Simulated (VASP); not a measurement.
**Lattice of SnAs across functionals and dispersion corrections**

Which functional gives the lattice of SnAs as experiment finds it, and is a dearer one worth its cost? The levels: LDA, PBEsol, r2SCAN, r2SCAN + rVV10, optB86b-vdW, PBEsol + D3(BJ) and HSE06. LASPH is on for some levels and off for others; the table marks which. The start is a computed cell from the Materials Project.

Method: LDA; plane waves and PAW (Sn_d, As), in the first sound run; inputs show where later runs differ, in VASP 6.6.1.

The experiments to compare with:

For SnAs, NaCl-type (rock salt) (crystal grown by two-step solid state reaction), “Detailed magneto-heat capacity analysis of SnAs topological superconductor” (2022, arxiv:2202.10664) gives, by powder XRD, Rietveld refinement: lattice constant a (cubic a) 5.721 Å [measurement temperature not stated, presumably room temperature].

## Step 1: Set-up

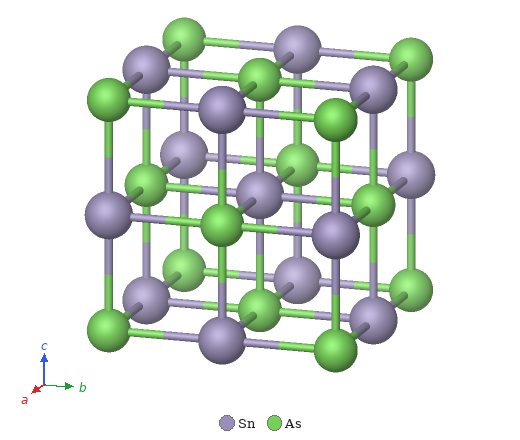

The starting structure, seen slightly off an axis (tin purple, arsenic green). This picture shows the conventional cell, with its axes. Some periodic images of atoms are drawn too.

Coordinates:

```cif
data_structure
_symmetry_space_group_name_H-M 'P 1'
_symmetry_Int_Tables_number 1
_cell_length_a 4.0685
_cell_length_b 4.0685
_cell_length_c 4.0685
_cell_angle_alpha 60.000
_cell_angle_beta 60.000
_cell_angle_gamma 60.000
_cell_volume 47.62
loop_
_atom_site_label
_atom_site_type_symbol
_atom_site_fract_x
_atom_site_fract_y
_atom_site_fract_z
_atom_site_occupancy
Sn1 Sn 0.50000 0.50000 0.50000 1
As2 As 0.00000 0.00000 0.00000 1
```

## Step 2: Relaxation with LDA, k-mesh 8×8×8

The start need not lie at this functional's minimum. ISIF = 3 frees volume, shape and positions, and EDIFFG sets the threshold on forces and stress at which the search stops. LDA, the lowest rung, knows the local density alone.

Contents of INCAR:

```
SYSTEM = SnAs
PREC = Accurate
ENCUT = 520
EDIFF = 1E-06
NELM = 100
ISMEAR = -1
SIGMA = 0.05
LREAL = .FALSE.
ALGO = Normal
GGA = CA
NBANDS = 15
LORBIT = 11
LWAVE = .FALSE.
LCHARG = .FALSE.
KPAR = 2
IBRION = 2
NSW = 60
ISIF = 3
EDIFFG = -0.01
```

Contents of POSCAR:

```
SnAs
1.0
    0.0000000000      2.8768709376      2.8768709376
    2.8768709376      0.0000000000      2.8768709376
    2.8768709376      2.8768709376      0.0000000000
Sn As
1 1
Direct
    0.5000000000      0.5000000000      0.5000000000
    0.0000000000      0.0000000000      0.0000000000
```

Contents of KPOINTS:

```
Automatic mesh
0
Gamma
8 8 8
0 0 0
```

PAW data sets: Sn_d and As (PBE family, release 64).

On the command line:

```bash
$ mpirun -np 2 vasp_std
```

The program printed:

```text
[banner, memory and clock lines left out]
running    2 mpi-ranks, on    1 nodes
 distrk:  each k-point on    1 cores,    2 groups
 distr:  one band on    1 cores,    1 groups

 POSCAR found type information on POSCAR SnAs
 POSCAR found :  2 types and       2 ions
|                                                                             |
|               ----> ADVICE to this user running VASP <----                  |
|                                                                             |
|     You enforced a specific xc type in the INCAR file but a different       |
|     [... a line on the potential file left out ...]
|     I HOPE YOU KNOW WHAT YOU ARE DOING!                                     |
|                                                                             |

 LDA part: xc-table for (Slater(with rela. corr.)+CA(PZ))
 , standard interpolation
 POSCAR, INCAR and KPOINTS ok, starting setup
 FFT: planning ... GRIDC
 FFT: planning ... GRID_SOFT
 FFT: planning ... GRID
 WAVECAR not read
 entering main loop
       N       E                     dE             d eps       ncg     rms          rms(c)
DAV:   1     0.109782030182E+03    0.10978E+03   -0.97507E+03   884   0.161E+03
DAV:   2    -0.169877462907E+01   -0.11148E+03   -0.10863E+03   961   0.362E+02
DAV:   3    -0.100305336530E+02   -0.83318E+01   -0.82602E+01  1115   0.844E+01
DAV:   4    -0.102059907175E+02   -0.17546E+00   -0.17542E+00  1010   0.135E+01
DAV:   5    -0.102112273381E+02   -0.52366E-02   -0.52365E-02  1168   0.233E+00    0.263E+00
DAV:   6    -0.100759074227E+02    0.13532E+00   -0.27256E-01  1287   0.587E+00    0.150E+00
DAV:   7    -0.100661770432E+02    0.97304E-02   -0.53927E-02  1138   0.200E+00    0.516E-01
DAV:   8    -0.100646343073E+02    0.15427E-02   -0.45488E-03  1117   0.715E-01    0.839E-02
DAV:   9    -0.100645502415E+02    0.84066E-04   -0.51463E-04  1183   0.246E-01    0.545E-02
DAV:  10    -0.100645511667E+02   -0.92521E-06   -0.41793E-05  1045   0.499E-02    0.306E-02
DAV:  11    -0.100645494970E+02    0.16697E-05   -0.14965E-05  1315   0.460E-02    0.366E-03
DAV:  12    -0.100645495264E+02   -0.29442E-07   -0.10452E-06   721   0.866E-03
   1 F= -.10064550E+02 E0= -.10059576E+02  d E =-.100645E+02
 curvature:   0.00 expect dE= 0.000E+00 dE for cont linesearch  0.000E+00
 trial: gam= 0.00000 g(F)=  0.906E-59 g(S)=  0.466E-01 ort = 0.000E+00 (trialstep = 0.100E+01)
 search vector abs. value=  0.466E-01
 bond charge predicted
       N       E                     dE             d eps       ncg     rms          rms(c)
DAV:   1    -0.106327532466E+02   -0.56820E+00   -0.11029E+01  1066   0.531E+01    0.413E+00
DAV:   2    -0.101823617417E+02    0.45039E+00   -0.77099E-01  1073   0.172E+01    0.179E+00
DAV:   3    -0.100799618014E+02    0.10240E+00   -0.26532E-01  1088   0.903E+00    0.285E-01
DAV:   4    -0.100772067431E+02    0.27551E-02   -0.11073E-02   891   0.109E+00    0.137E-01
DAV:   5    -0.100759752173E+02    0.12315E-02   -0.90245E-04  1251   0.323E-01    0.270E-02
DAV:   6    -0.100759289574E+02    0.46260E-04   -0.47432E-05  1082   0.781E-02    0.144E-02
DAV:   7    -0.100759267441E+02    0.22133E-05   -0.61240E-06   982   0.236E-02    0.299E-03
DAV:   8    -0.100759260562E+02    0.68790E-06   -0.61277E-07   540   0.834E-03
   2 F= -.10075926E+02 E0= -.10071106E+02  d E =-.113765E-01
 trial-energy change:   -0.011377  1 .order   -0.010620   -0.046640    0.025399
 step:   0.6615(harm=  0.6474)  dis= 0.00000  next Energy=   -10.080195 (dE=-0.156E-01)
 bond charge predicted
       N       E                     dE             d eps       ncg     rms          rms(c)
DAV:   1    -0.101429837034E+02   -0.67057E-01   -0.13611E+00  1073   0.206E+01    0.136E+00
DAV:   2    -0.100930485270E+02    0.49935E-01   -0.81436E-02  1073   0.525E+00    0.611E-01
DAV:   3    -0.100806939694E+02    0.12355E-01   -0.35521E-02  1104   0.319E+00    0.862E-02
DAV:   4    -0.100803993147E+02    0.29465E-03   -0.14358E-03   996   0.435E-01    0.418E-02
DAV:   5    -0.100802520185E+02    0.14730E-03   -0.97168E-05  1332   0.981E-02    0.125E-02
DAV:   6    -0.100802439937E+02    0.80248E-05   -0.23537E-05  1129   0.834E-02    0.469E-03
DAV:   7    -0.100802436038E+02    0.38995E-06   -0.11748E-06   568   0.145E-02
   3 F= -.10080244E+02 E0= -.10075261E+02  d E =-.156941E-01
 curvature:  -0.32 expect dE=-0.165E-06 dE for cont linesearch -0.165E-06
 trial: gam= 0.00000 g(F)=  0.414E-59 g(S)=  0.511E-06 ort =-0.154E-03 (trialstep = 0.932E+00)
 search vector abs. value=  0.511E-06
 reached required accuracy - stopping structural energy minimisation
```

Wall time 19 s (2 MPI ranks of Intel Xeon Platinum 8259CL at 2.50GHz (Skylake/Cascade Lake), shared host); peak memory 0.32 GiB.

Lines that name or quote the potential files are left out of all logs, and their timing lines are given in words.

From OUTCAR (step 2):

```text
ion  position               nearest neighbor table
   1  0.500  0.500  0.500-   2 2.88   2 2.88   2 2.88   2 2.88   2 2.88   2 2.88
   2  0.000  0.000  0.000-   1 2.88   1 2.88   1 2.88   1 2.88   1 2.88   1 2.88

  LATTYP: Found a face centered cubic cell.
 ALAT       =     5.7537418752

 Subroutine GETGRP returns: Found 48 space group operations
 (whereof 48 operations were pure point group operations)

The static configuration has the point symmetry O_h .

 Found     29 irreducible k-points:

   k-points           NKPTS =     29   k-points in BZ     NKDIM =     29   number of bands    NBANDS=     15

   dimension x,y,z NGX =    30 NGY =   30 NGZ =   30
   dimension x,y,z NGXF=    60 NGYF=   60 NGZF=   60

   ENCUT  =  520.0 eV  38.22 Ry    6.18 a.u.   7.56  7.56  7.56*2*pi/ulx,y,z

   NELECT =      19.0000    total number of electrons

 k-points in reciprocal lattice and weights: Automatic mesh
   0.00000000  0.00000000  0.00000000       0.002
   0.12500000  0.00000000  0.00000000       0.016
   0.25000000  0.00000000  0.00000000       0.016
   0.37500000  0.00000000  0.00000000       0.016
   0.50000000  0.00000000  0.00000000       0.008
   0.12500000  0.12500000  0.00000000       0.012
   0.25000000  0.12500000  0.00000000       0.047
   0.37500000  0.12500000  0.00000000       0.047
   0.50000000  0.12500000  0.00000000       0.047
[...]
-0.37500000  0.50000000  0.12500000       0.023
  -0.25000000  0.50000000  0.25000000       0.012

 average (electrostatic) potential at core
       1 -99.6540       2 -47.1052

 E-fermi :   6.9181

 k-point     1 :       0.0000    0.0000    0.0000
  band No.  band energies     occupation
    ...
      6      -6.3372      2.00000
      7       4.4208      2.00000
      8       5.9157      2.00000
      9       5.9157      2.00000
     10       5.9157      2.00000
     11      12.5412      0.00000
     12      12.5412      0.00000
     13      12.5412      0.00000
     14      13.1170      0.00000
     15      13.1170      0.00000

 k-point     2 :       0.1250    0.0000    0.0000
  band No.  band energies     occupation
    ...
      6      -6.1455      2.00000
      7       3.0370      2.00000
      8       5.9398      2.00000
      9       5.9398      2.00000
     10       6.9172      1.00930
     11      11.5172      0.00000
     12      11.5172      0.00000
     13      11.5798      0.00000
     14      13.1084      0.00000
     15      13.5612      0.00000

 k-point     3 :       0.2500    0.0000    0.0000
  band No.  band energies     occupation
    ...
      5     -14.3387      2.00000
      6      -5.5870      2.00000
      7       1.0659      2.00000
      8       6.0463      2.00000
      9       6.0463      2.00000
     10       7.7011      0.00000
     11      10.0274      0.00000
     12      10.0274      0.00000
     13      10.4776      0.00000
     14      13.6390      0.00000
    ...

  Total        0.0026572      0.0026572      0.0026572      0.0000000      0.0000000     -0.0000000
  in kB        0.0929273      0.0929273      0.0929273      0.0000000      0.0000000     -0.0000000
  external PRESSURE =       0.0929273 kB  Pullay stress =       0.0000000 kB

  energy-cutoff  :      520.00
  volume of cell :       45.81
      direct lattice vectors                 reciprocal lattice vectors
     0.000000000  2.840016795  2.840016795    -0.176055297  0.176055297  0.176055297
     2.840016795  0.000000000  2.840016795     0.176055297 -0.176055297  0.176055297
     2.840016795  2.840016795  0.000000000     0.176055297  0.176055297 -0.176055297

 POSITION                                       TOTAL-FORCE (eV/Angst)
 -----------------------------------------------------------------------------------
      2.84002      2.84002      2.84002        -0.000000     -0.000000      0.000000
      0.00000      0.00000      0.00000         0.000000      0.000000     -0.000000
 -----------------------------------------------------------------------------------
    total drift:                                0.000000      0.000000      0.000000

  FREE ENERGIE OF THE ION-ELECTRON SYSTEM (eV)
  ---------------------------------------------------
  free  energy   TOTEN  =       -10.0802436038 eV

  energy  without entropy=      -10.0702789278  energy(sigma->0) =      -10.07526127

 reached required accuracy - stopping structural energy minimisation

 total charge
# of ion       s       p       d       tot
------------------------------------------
    1        1.226   0.974  10.026  12.226
    2        1.273   1.462   0.035   2.770
--------------------------------------------------
tot          2.498   2.436  10.061  14.995

[... 3 further parts left out ...]
```

CONTCAR:

```
SnAs
   1.00000000000000
     0.0000000000000000    2.8400167951036157    2.8400167951036157
     2.8400167951036157    0.0000000000000000    2.8400167951036157
     2.8400167951036157    2.8400167951036157    0.0000000000000000
  Sn              As
     1     1
Direct
     0.5000000000000000    0.5000000000000000    0.5000000000000000
     0.0000000000000000    0.0000000000000000    0.0000000000000000
```

This run has no spin polarisation. Its electron count is odd, so without a moment it is a metal by construction. The k-mesh is coarse for a metal. The PAW data sets were made with PBE, though LDA sets exist; this is a small mismatch. The run keeps the 48 symmetry operations of its start, so it cannot find a distortion of lower symmetry.

Step by step:

```
step  energy less that of the first step (eV)  largest force (eV/Å)  pressure (GPa)  volume (Å³)
   1                                   0.0000                0.0000           -2.70        47.62
   2                                  -0.0114                0.0000            1.56        44.91
   3                                  -0.0157                0.0000            0.01        45.81
```

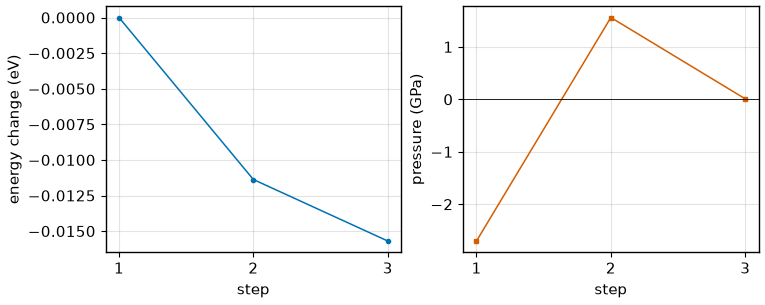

Energy and pressure along the relaxation.

```
conventional cell, symmetrised  before  after  change
                         a (Å)   5.754  5.680  -1.3 %
                         b (Å)   5.754  5.680  -1.3 %
                         c (Å)   5.754  5.680  -1.3 %
              volume (Å³/atom)   23.81  22.91  -3.8 %
```

Final coordinates:

```
Sn As
1.0
     0.00000    2.84002    2.84002
     2.84002    0.00000    2.84002
     2.84002    2.84002    0.00000
Sn As
1 1
Direct
  0.50000 0.50000 0.50000
  0.00000 0.00000 0.00000
```

Numbers from this step:

| Item | Value |
| --- | --- |
| electrons | 19 |
| bands | 15 |
| irreducible k-points | 29 |
| symmetry operations | 48 |
| free energy (TOTEN) | -10.08 eV |
| energy at zero smearing | -10.08 eV |
| Fermi energy | 6.918 eV |
| pressure | 0.009293 GPa |
| metallic | yes |
| SCF cycles over all ionic steps | 27 |

It ends with forces that vanish by symmetry and a pressure of 0.01 GPa. The conventional cell has a = 5.680 Å.

[end of part 1 of 3]

[Lines on the potential files, build, host, timing and source positions are cut from VASP's logs without a mark.]

[Logs are printed without paths, hosts, clocks, repeated set-up lines and the standing remarks that a program may print on its own settings, such as how far it seeks lower states.]

[Hosts, paths, dates, database ids (printed as entryN), source tags and the programs' standing remarks are cut or masked in the printed files.]

[A measured line is paired with the nearest computed mode of its activity, which favours agreement.]

[In band tables of VASP the shares of atoms and orbitals are scaled to a sum of 1 inside the atoms' spheres.]
